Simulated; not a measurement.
# The cluster Si₂H+: trial inputs and their diagnosis

Aim: try 2 inputs for the cluster Si₂H+ as typed, read how each ends, and find what has to change.

Program: an electronic-structure code, Gaussian basis. Level of theory: the settings change from run to run. These are calculated values, not measurements.

1 further run of the same task is left out (it didn't finish). Runs told in other sessions of the task aren't counted.

### Step 1. The relaxed structure

The geometry comes from an earlier relaxation with PBE0-D4 in a triple-zeta def2 set; it is a stationary point.

3 atoms, charge 1, spin multiplicity 1.

Atoms are counted from 1 here; the program's logs count them from 0.

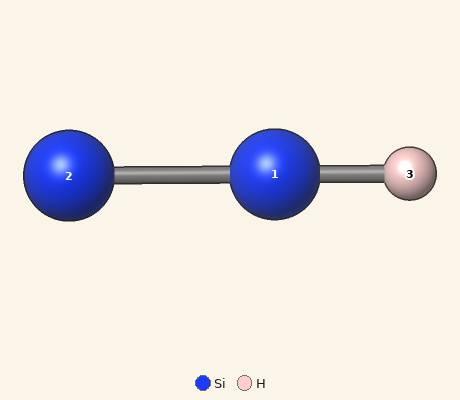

The geometry (silicon blue, hydrogen pink); atoms are numbered from 1 in the order of the file.

### Step 2. Input 1

Input file in.yaml:

```yaml
crystal:
  periodic: [false, false, false]
  atoms:
    - {symbol: Si, position_ang: [0.234994, 0.008778, -0.112119]}
    - {symbol: Si, position_ang: [-1.814274, -0.064264, 0.866339]}
    - {symbol: h, position_ang: [1.579280, 0.055486, -0.754220]}
basis:
  gaussian: {orbitals: 6-31G}
total_charge: 1
magnetization: {spin_polarized: true, initial_magnetization: 0}
hamiltonian: {xc: {name: wPBEh}}
scf: {omitted_lower_state_checks: [starts]}
output: {forces: true}
```

On the command line:

```
$ dft run in.yaml --threads 4 --pin off --events-out ev --progress --plain --max-ram 3916MiB
```

Log:

```text
Error: YAML parse error: error: line 6 column 16: `h` is not an element symbol (H … Og, case-exact)
 --> <input>:6:16
  |
4 |     - {symbol: Si, position_ang: [0.234994, 0.008778, -0.112119]}
5 |     - {symbol: Si, position_ang: [-1.814274, -0.064264, 0.866339]}
6 |     - {symbol: h, position_ang: [1.579280, 0.055486, -0.754220]}
  |                ^ `h` is not an element symbol (H … Og, case-exact)
7 | basis:
8 |   gaussian: {orbitals: 6-31G}
  |
```

It took 0.05 s on 4 threads of Arm Neoverse V1, shared host.

What is wrong: Refused before any calculation. An element symbol is wrong. Cure: correct the symbol.

### Step 3. Input 2

Input file in.yaml:

```yaml
crystal:
  periodic: [false, false, false]
  atoms:
    - {symbol: Si, position_ang: [0.261680, -0.017087, -0.156616]}
    - {symbol: Si, position_ang: [-1.859044, -0.080872, 0.835492]}
    - {symbol: H, position_ang: [1.532703, 0.077981, -0.756827]}
basis:
  gaussian: {orbitals: cc-pVTZ-rifit}
total_charge: 1
hamiltonian: {xc: {name: CAM-B3LYP}}
output: {forces: true}
```

Launched as before.

Log, cut to the lines that bear on the results:

```text
Functional definition: CAM-B3LYP
  name "CAM-B3LYP"
  cite "Yanai, Tew & Handy, Chem. Phys. Lett. 393, 51 (2004) doi:10.1016/j.cplett.2004.06.011"
  cite "Iikura, Tsuneda, Yanai & Hirao, J. Chem. Phys. 115, 3540 (2001) doi:10.1063/1.1383587"
  cite "Becke, Phys. Rev. A 38, 3098 (1988) doi:10.1103/PhysRevA.38.3098"
  cite "Lee, Yang & Parr, Phys. Rev. B 37, 785 (1988) doi:10.1103/PhysRevB.37.785"
  cite "Vosko, Wilk & Nusair, Can. J. Phys. 58, 1200 (1980) doi:10.1139/p80-159"
[...]
  # Exact exchange under (alpha + beta erf(omega r))/r, Becke's under what is left of 1/r.
[...]
1101 factors; their error is unknown
147 factors; integrals over basis functions are off by at most 3.9e-5 eV
[...]
mean field -15475.36859923 eV, -568.7093064401 hartree, gradient 9.9e-10 eV, S^2 0.000000; 1 other end points of the search recorded, 0 dependent functions left out
[...]
reference -15475.36867945 eV, -568.7093093883 hartree; 14, 14 occupied and 260, 260 virtual orbitals, 1101 factors
Total energy: -15475.36867945 eV, -568.7093093883 hartree
Atom 0 at     0.261680    -0.017087    -0.156616 Å, force    -2.326247    -0.144749     1.095631 eV/Å
Atom 1 at    -1.859044    -0.080872     0.835492 Å, force     1.012662     0.036468    -0.474332 eV/Å
Atom 2 at     1.532703     0.077981    -0.756827 Å, force     1.313585     0.108280    -0.621299 eV/Å
Dipole moment:     0.116004     0.013991    -0.055304 e Å
```

Wall time 15 s (4 threads of Arm Neoverse V1, shared host); peak memory 0.94 GiB.

What is wrong: The run converged, but a converged run isn't a right one. The set cc-pVTZ-rifit is made for fitting, not for orbitals. Its coordinates are also moved off the relaxed structure (shortest distance 1.41 Å, against 1.49 Å), and have to be restored too. Its energy is that of an unsuitable basis. Cure: name an orbital basis such as cc-pVTZ, and keep the fitting set for the fitting key.

### Step 4. Summary

| input | level | ended | cause | time |
| --- | --- | --- | --- | --- |
| 1 | wPBEh/6-31G | refused | an element symbol is wrong | 0.05 s |
| 2 | CAM-B3LYP/cc-pVTZ-rifit | converged | the set cc-pVTZ-rifit is made for fitting, not for orbitals | 15 s |

1 refused, 1 converged. A refusal costs next to no computing time. The dangerous case is the input that converges on a wrong geometry, charge, spin, basis or grid: often only a look at the input shows it.
